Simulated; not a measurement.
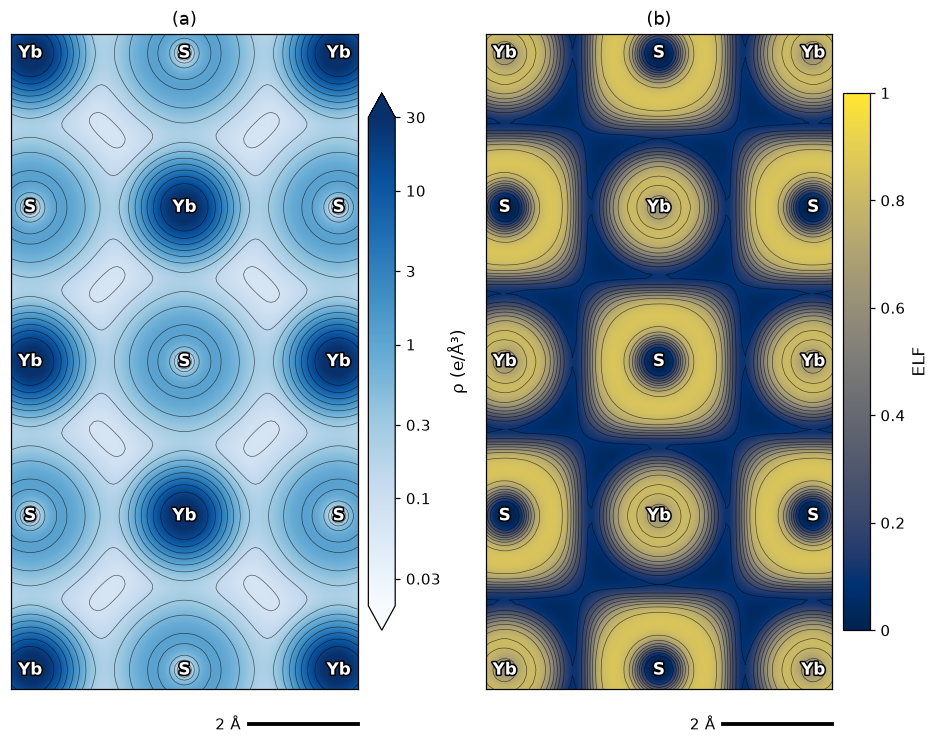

*YbS. (a) valence pseudo-density; (b) ELF on the (100) plane of the conventional cell.*

Space group Fm-3m; no Hubbard U on the f states and no spin–orbit coupling; the program warned that a starting moment wasn't kept; spin-polarised, but the moments vanished.

Computed with an electronic-structure code, the program Kohn-Sham DFT of a periodic cell, revPBE, built-in PAW.

The density is the valence pseudo-density of a PAW calculation; it isn't the true density close to the nuclei.

> Interpret the plot.

The section cuts through Yb and S sites.
Yb–S (2.82 Å): ρ at the midpoint is about 0.23 e/Å³; the ELF peaks at about 0.85 in the valence shell of S, 0.8 Å from its nucleus, and drops to about 0.10 between the two atoms: no shared electron pair shows on this line.
Between the atoms the lowest density in this plane is 0.07 e/Å³.
The features right at Yb lie inside the PAW spheres, where the map follows smoothed inner orbitals and isn't to be read closely.

Time and hardware: the revPBE cell relaxation behind this (2 atoms in its input) took 15 s of wall time on 2 threads of Intel Xeon Platinum 8259CL (Skylake/Cascade Lake), with a peak memory of 0.41 GiB. The host was shared, and the program was a development build.
